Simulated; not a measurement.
# The (100) face of CsCl-type ScCd (slab Sc2Cd3): surface electronic structure

How far below the vacuum do the levels of the (100) face of CsCl-type ScCd (slab Sc2Cd3) lie, and where along the normal do they sit? Spin–orbit coupling is left out of the bands unless a step names it.

Method: DFT, PBEsol, plane-wave PAW, default files, scalar-relativistic.

### Step 1. Starting point

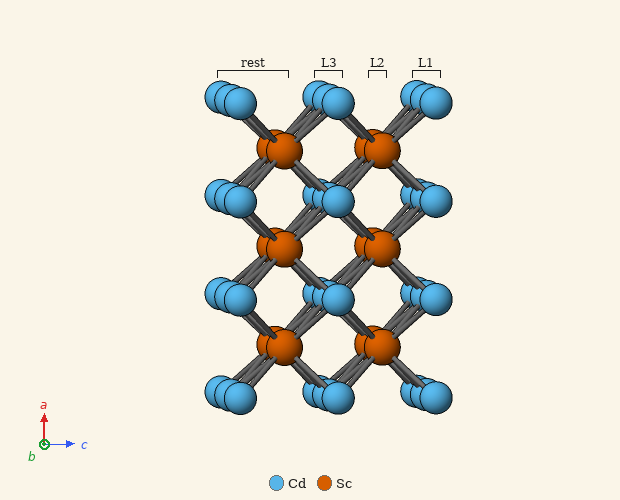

Start, viewed from the side, with the c axis across the page; cadmium blue, scandium orange. 3×2×1 cells are drawn. Some periodic images of atoms are drawn too.

The cell holds 5 atoms: 3 Cd and 2 Sc. Its edges and angles: a = 3.526 Å, b = 3.526 Å, c = 21.053 Å, α = 90.0°, β = 90.0°, γ = 90.0°. It derives from ScCd. How the cell was made: not stoichiometric; both faces alike. Regions: L1, 1 atom (1 Cd); L2, 1 atom (1 Sc); L3, 1 atom (1 Cd); rest, 2 atoms (1 Sc and 1 Cd). Vacuum lies along c.

### Step 2. Relaxing the atoms

The cut or typed positions aren't at rest, and spectra shift with geometry, so the relaxation comes first. 1 atoms are held to stand for the bulk.

input.yaml

```yaml
crystal:
  lattice:
    - [3.52625559, 0.0, 0.0]
    - [0.0, 3.52625559, 0.0]
    - [0.0, 0.0, 21.05251118]
  atoms:
    - { symbol: Cd, position: [1.0, 1.0, 0.667498098] }
    - { symbol: Sc, position: [0.5, 0.5, 0.583749049] }
    - { symbol: Cd, position: [1.0, 1.0, 0.5] }
    - { symbol: Sc, position: [0.5, 0.5, 0.416250951] }
    - { symbol: Cd, position: [1.0, 1.0, 0.332501902] }
kpoints:
  mp_grid: { grid: [8, 8, 1] }
scf:
  occupations: { method: fermi_dirac, width: 0.05 }
  n_extra_bands: 8
hamiltonian:
  xc: pbesol
  pseudopotentials: { kind: paw }
output:
  forces: true
  write_potential: true
  volumetric_format: []
relax:
  f_tol: 0.03
  max_steps: 45
  constraints: [{ sites: [2] }]
```

The run is started by

```bash
$ dft run input.yaml --threads 4 --pin off --max-ram 8192MiB --backend cpu --events-out ev --progress --plain --runs-dir out
```

Numbers of over 12 decimals in the logs are rounded to 6 here.

Output:

```text
scf.n_extra_bands = 8 over 41 filled bands (N_el = 82.0): the run solves 49 bands
Engine: dft, x86_64-unknown-linux-gnu
Pseudopotentials: kind: paw
Pseudopotential: Cd, paw, valence charge 20, recommended cutoff 420 eV (normal), Cd.paw
Pseudopotential: Sc, paw, valence charge 11, recommended cutoff 420 eV (normal), Sc.paw
Functional definition: PBEsol
  exchange = pbesol_x
  correlation = pbesol_c
Crystal: 5 atoms, lattice volume = 261.777 Å³
Basis set: ecut = 420 eV, 5099 PW (Γ), exchange–correlation on 48×48×288 points (8 copies of the dense FFT grid, shifted against one another)
Bands: 49, of which v1, the nominal top of the filled ones, is band 41 counted from 1 (40 counted from 0)
Symmetry: 16 space group operations
Space group: P4/mmm (ITA 123), of the structure as read, at distance tolerance 6.4e-5 Å
k-points: 15 of 64
Non-local potential: Cd, projectors of the file, l = 0: 3, l = 1: 2, l = 2: 2, l = 3: 1
Non-local potential: Sc, projectors of the file, l = 0: 3, l = 1: 2, l = 2: 3, l = 3: 1
PAW form: soft (Blöchl's): semilocal exchange-correlation on the pseudo side does not see the compensation charge
PAW frozen core: Cd, regenerated for the run's functional, and the local potential with it (the file was generated under x = pbe(κ = 0.804, μ = 0.219515), c = pbe(β = 0.066725))
PAW frozen core: Sc, regenerated for the run's functional, and the local potential with it (the file was generated under x = pbe(κ = 0.804, μ = 0.219515), c = pbe(β = 0.066725))
PAW one-centre angular grid: Cd, 590 points (default); XC on 64 Gauss nodes
PAW one-centre angular grid: Sc, 590 points (default); XC on 64 Gauss nodes
Initial density: superposition of atomic densities (neutral atoms: chi_scale 0, normalization atom), corrected by the library's trained network
Initial wavefunctions: pseudopotential atomic-orbital guess
Functional: x = pbesol(κ = 0.804, μ = 0.123457), c = pbesol(β = 0.046)
SCF iter   1: F=—  HF=-28774.713221 eV  |F-HF|=—  |Δ(HF+E_count)|=         —  Δρ=4.08e-3  dr2=5.36e-2  ethr=1.77e-3  ⟨swp⟩=8.1  Hψ=2802  notcnv=0  defer=1
preconditioner: auto → LDOS  [metal: Δε(μ)=0.044 eV  Ē_g=8.138 eV  σ=0.050 eV  W_gap=0.21  n_scr=50 (ndim 8)  ℏωp=14.9 eV  f_vac=0.515  D(μ)=6.43/eV (n_scr^D=42)  β→1.0]
SCF iter   2: F=—  HF=-28774.705057 eV  |F-HF|=—  |Δ(HF+E_count)|=   8.16e-3  Δρ=3.42e-3  dr2=2.40e-2  ethr=6.53e-5  ⟨swp⟩=3.1  Hψ=1826  notcnv=0  defer=8
SCF iter   3: F=—  HF=-28774.698330 eV  |F-HF|=—  |Δ(HF+E_count)|=   6.73e-3  Δρ=1.19e-3  dr2=4.31e-3  ethr=2.93e-5  ⟨swp⟩=2.1  Hψ=1417  notcnv=0  defer=8
SCF iter   4: F=—  HF=-28774.697479 eV  |F-HF|=—  |Δ(HF+E_count)|=   8.52e-4  Δρ=3.04e-4  dr2=6.42e-4  ethr=5.26e-6  ⟨swp⟩=2.0  Hψ=999  notcnv=0  defer=8
SCF iter   5: F=—  HF=-28774.697373 eV  |F-HF|=—  |Δ(HF+E_count)|=   1.05e-4  Δρ=7.92e-5  dr2=2.34e-5  ethr=7.83e-7  ⟨swp⟩=2.2  Hψ=960  notcnv=0  defer=8
SCF iter   6: F=-28774.697376 eV  HF=-28774.697378 eV  |F-HF|=1.19e-6  |Δ(HF+E_count)|=   4.23e-6  Δρ=2.75e-5  dr2=3.05e-6  ethr=2.74e-8  ⟨swp⟩=11.1  Hψ=6335  notcnv=0
SCF 1 converged in 6 iterations: F = -28774.697376 eV  dr2 = 3.05e-6
  greatest PAW one-centre occupation: 1.000 electrons in one spin orbital (limit 2), on the Cd atom at site 2 (counted from 0), in its partial waves of l = 0
relax step   1: F+E_penalty+E_count = -28774.69737631 eV  Δ(F+E_penalty+E_count) = +0.000e0 eV  max|allowed force component| = 1.690e-1 eV/Å  Δτ_max = 0.0000 Å  (6 SCF iters, dr2 threshold 2.25e-5 eV, accepted)
Initial density: handed on by an earlier stage of this run
Initial wavefunctions: those handed on with the density
iter 1 solved again at ethr=7.51e-6 eV; its pass at ethr=3.10e-3 eV (dr2=6.16e-3 eV) is discarded
SCF iter   1: F=—  HF=-28774.711816 eV  |F-HF|=—  |Δ(HF+E_count)|=         —  Δρ=1.29e-3  dr2=6.43e-3  ethr=7.51e-6  ⟨swp⟩=2.1  Hψ=2302  notcnv=0  defer=7
preconditioner: auto → LDOS  [metal: Δε(μ)=0.015 eV  Ē_g=8.110 eV  σ=0.050 eV  W_gap=0.08  n_scr=50 (ndim 8)  ℏωp=14.9 eV  f_vac=0.520  D(μ)=6.64/eV (n_scr^D=42)  β→1.0]
SCF iter   2: F=—  HF=-28774.711299 eV  |F-HF|=—  |Δ(HF+E_count)|=   5.16e-4  Δρ=1.21e-3  dr2=3.44e-3  ethr=7.51e-6  ⟨swp⟩=2.0  Hψ=1320  notcnv=0  defer=8
SCF iter   3: F=—  HF=-28774.710545 eV  |F-HF|=—  |Δ(HF+E_count)|=   7.54e-4  Δρ=4.45e-4  dr2=5.90e-4  ethr=4.20e-6  ⟨swp⟩=2.0  Hψ=1326  notcnv=0  defer=8
SCF iter   4: F=—  HF=-28774.710459 eV  |F-HF|=—  |Δ(HF+E_count)|=   8.62e-5  Δρ=1.26e-4  dr2=7.20e-5  ethr=7.20e-7  ⟨swp⟩=2.0  Hψ=1033  notcnv=0  defer=8
SCF iter   5: F=—  HF=-28774.710449 eV  |F-HF|=—  |Δ(HF+E_count)|=   1.00e-5  Δρ=4.20e-5  dr2=9.11e-6  ethr=8.79e-8  ⟨swp⟩=2.0  Hψ=1045  notcnv=0  defer=8
SCF iter   6: F=-28774.710449 eV  HF=-28774.710449 eV  |F-HF|=1.51e-7  |Δ(HF+E_count)|=   6.44e-8  Δρ=1.10e-5  dr2=5.45e-7  ethr=2.18e-9  ⟨swp⟩=10.7  Hψ=5354  notcnv=0
SCF 2 converged in 6 iterations: F = -28774.710449 eV  dr2 = 5.45e-7
  Residual-converged pass: ⟨swp⟩=1.0  Hψ=795  notcnv=0  max |occ|·‖R‖ = 7.1e-9 eV (tolerance 1.0e-8 eV)  dr2=5.45e-7  dr2_onsite=1.60e-8  max |Δocc| = 2.6e-10
relax step   2: F+E_penalty+E_count = -28774.71044898 eV  Δ(F+E_penalty+E_count) = -1.307e-2 eV  max|allowed force component| = 2.712e-2 eV/Å  Δτ_max = 0.0601 Å  (6 SCF iters, dr2 threshold 1.78e-6 eV, accepted)
iter 1 solved again at ethr=6.52e-10 eV; its pass at ethr=3.10e-3 eV (dr2=5.34e-7 eV) is discarded
SCF iter   1: F=—  HF=-28774.710553 eV  |F-HF|=—  |Δ(HF+E_count)|=         —  Δρ=1.09e-5  dr2=5.36e-7  ethr=6.52e-10  ⟨swp⟩=1.0  Hψ=1831  notcnv=0  defer=6
preconditioner: auto → LDOS  [metal: Δε(μ)=0.013 eV  Ē_g=8.148 eV  σ=0.050 eV  W_gap=0.06  n_scr=50 (ndim 8)  ℏωp=14.9 eV  f_vac=0.520  D(μ)=6.57/eV (n_scr^D=42)  β→1.0]
SCF iter   2: F=—  HF=-28774.710449 eV  |F-HF|=—  |Δ(HF+E_count)|=   1.03e-4  Δρ=5.07e-6  dr2=1.25e-7  ethr=6.52e-10  ⟨swp⟩=2.9  Hψ=1130  notcnv=0  defer=6
SCF iter   3: F=-28774.710449 eV  HF=-28774.710449 eV  |F-HF|=9.16e-8  |Δ(HF+E_count)|=   5.45e-8  Δρ=6.52e-6  dr2=9.85e-8  ethr=1.22e-10  ⟨swp⟩=9.0  Hψ=4748  notcnv=0
SCF 3 converged in 3 iterations: F = -28774.710449 eV  dr2 = 9.85e-8
relax step   3: F+E_penalty+E_count = -28774.71044927 eV  Δ(F+E_penalty+E_count) = -2.818e-7 eV  max|allowed force component| = 2.706e-2 eV/Å  Δτ_max = 0.0000 Å  (3 SCF iters, accepted)
NSCF: frozen V_eff on 15 k-points
the band table was solved once a step of the walk had ended and its energy, with any forces and stress, was formed, with the checks that follow a solve (3327 applications of the Hamiltonian). They found nothing against the state; the energy, forces and stress were not computed again (output.eigenvalues in the input reference)
WARN: The output density's exchange-correlation potential varies sharply where the density is thin. Do not read a vacuum level from v_tot or v_xc, or from such a field of the output density. On a cell that repeats whose density bears no net charge and no dipole along the vacuum's axis use v_es (v_loc + v_h of the components); under efield.dipole_correction with no amplitude use v_es + v_field, which holds any externa [...]
SCF converged after 3 iterations
Free energy (F): -28774.710449 eV
Harris-Foulkes:  -28774.710449 eV  (|F-HF|=9.16e-8)
Internal energy: -28774.656977 eV  (E = F + TS)
E sigma→0 (E₀):  -28774.683713 eV
Entropy (-TS):   -0.053472 eV (-10.694 meV/atom)
Fermi energy:    2.944349 eV
--- Per-component energies (eV) ---
  E_band       = -2337.033626
  E_kinetic    = 2033.711387
  E_local      = -67216.571869  (includes V_loc(G=0)·N_el)
  E_nonlocal   = 271.123048
  E_hartree    = 32668.160897
  E_xc         = -732.671144
  E_vxc        = -919.646451  (∫ρ·V_xc dr)
  E_paw        = -13899.787526  (= ΣΔE_a)
  E_vpaw       = -1841.995642  (= ΣTr[D̂ρ^β])
  E_aug_tail   = 0.000055  (compensation charges beyond the density's cutoff)
  E_ewald      = 18100.094244
  E_core_change = 1.283929  (= ΣΔE_core)
  E_smearing   = -0.053472  (= −TS)
  E_closure    = 0.000000  (closes the sum)
  Σ components = -28774.710449   (vs F -28774.710449, Δ=0.00e0)
--- Forces (eV/Å), atoms counted from 1 ---
  atom   1  Cd     0.00000000     0.00000000    -0.02705852
  atom   2  Sc     0.00000000     0.00000000     0.01247866
  atom   3  Cd     0.00000000     0.00000000     0.00000000
  atom   4  Sc    -0.00000000     0.00000000    -0.01247866
  atom   5  Cd     0.00000000     0.00000000     0.02705852
  max |Σ_I F_I| component: 3.79e-28 eV/Å
--- Band table (eV; the first three rows and the last of 15) ---
  k-point 0: bands = [... 37 lower, -1.1894, 1.1148, 2.6731, 3.1249, 3.1270, 4.2570, 4.2570, 4.9598, ... 4 higher]
  k-point 1: bands = [... 37 lower, -1.0707, 1.3130, 2.7722, 3.0838, 3.1917, 4.0089, 4.3483, 4.5969, ... 4 higher]
  k-point 2: bands = [... 37 lower, -0.7072, 1.8699, 2.5368, 3.0370, 3.1246, 3.5795, 4.0992, 4.4883, ... 4 higher]
  k-point 14: bands = [... 37 lower, 1.7378, 1.7378, 2.7803, 2.7803, 2.9572, 2.9572, 3.8484, 4.0559, ... 4 higher]
--- Relaxed structure (3 steps of the walk, 3 accepted, 0 SCFs on fresh bases) ---
  F+E_penalty+E_count = -28774.71044927 eV   max|allowed force component| = 2.706e-2 eV/Å
  atoms:
    - { symbol: Cd, position: [1.0, 1.0, 0.664642] }
    - { symbol: Sc, position: [0.5, 0.5, 0.584083] }
    - { symbol: Cd, position: [1.0, 1.0, 0.5] }
    - { symbol: Sc, position: [0.5, 0.5, 0.415917] }
    - { symbol: Cd, position: [1.0, 1.0, 0.335358] }
```

The job ended after 5.6 s (4 threads of Intel Xeon at 2.60GHz (Ice Lake), shared host; peak memory 0.77 GiB; 20 s of CPU time).

The steps of the relaxation:

| step | energy less that of the first step (eV) | largest force component (eV/Å) |
| --- | --- | --- |
| 1 | 0.0000 | 0.1690 |
| 2 | -0.0131 | 0.0271 |
| 3 | -0.0131 | 0.0271 |

The run keeps the 16 symmetry operations that it works with, so distortions that break them were not tested.

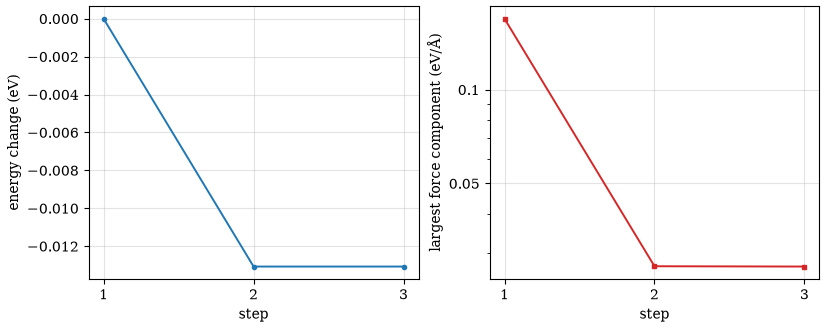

Energy and largest force along the relaxation.

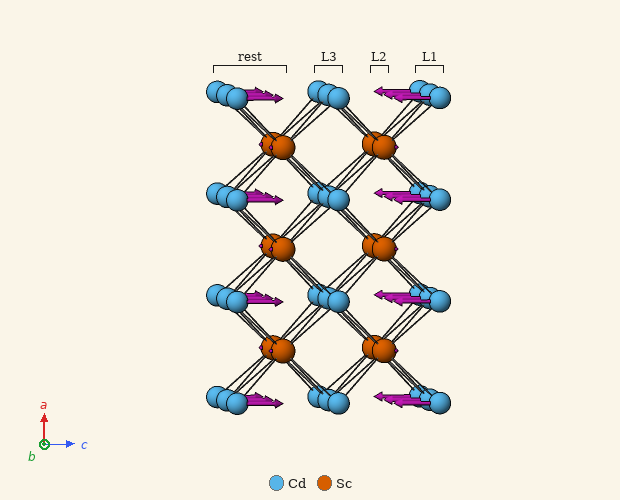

Displacements in the relaxation, exaggerated; the longest in the cell stands for 0.06 Å. 3×2×1 cells are drawn. Some periodic images of atoms are drawn too.

The atoms that moved most (Å):

| atom | dx | dy | dz | length |
| --- | --- | --- | --- | --- |
| Cd1 | 0.000 | 0.000 | -0.060 | 0.060 |
| Cd5 | 0.000 | 0.000 | 0.060 | 0.060 |
| Sc4 | 0.000 | 0.000 | -0.007 | 0.007 |
| Sc2 | 0.000 | 0.000 | 0.007 | 0.007 |

Final coordinates:

```xyz
5
Lattice="3.5263 0.0000 0.0000 0.0000 3.5263 0.0000 0.0000 0.0000 21.0525" Properties=species:S:1:pos:R:3
Cd    3.5263    3.5263   13.9924
Sc    1.7631    1.7631   12.2964
Cd    3.5263    3.5263   10.5263
Sc    1.7631    1.7631    8.7561
Cd    3.5263    3.5263    7.0601
```

Numbers from this step:

```yaml
free_energy: -28774.7104 eV
energy_at_zero_smearing: -28774.6837 eV
smearing_term_ts: 0.05347 eV
fermi_energy: 2.944 eV
symmetry_operations: 16
work_function_upper_face: 4.125 eV
work_function_lower_face: 4.125 eV
```

The relaxation ends 2.6 meV an atom lower, with a largest force component of 0.027 eV/Å on the free atoms.

[end of part 1 of 3]

[Logs are printed without paths, hosts, clocks, repeated set-up lines and the standing remarks that a program may print on its own settings, such as how far it seeks lower states.]

[Hosts, paths, dates, database ids (printed as entryN), source tags and the programs' standing remarks are cut or masked in the printed files.]

[Maps of the electrostatic potential energy from the program leave out the sawtooth potential of an applied field or a dipole correction, so their vacuum need not be flat; work functions include it.]
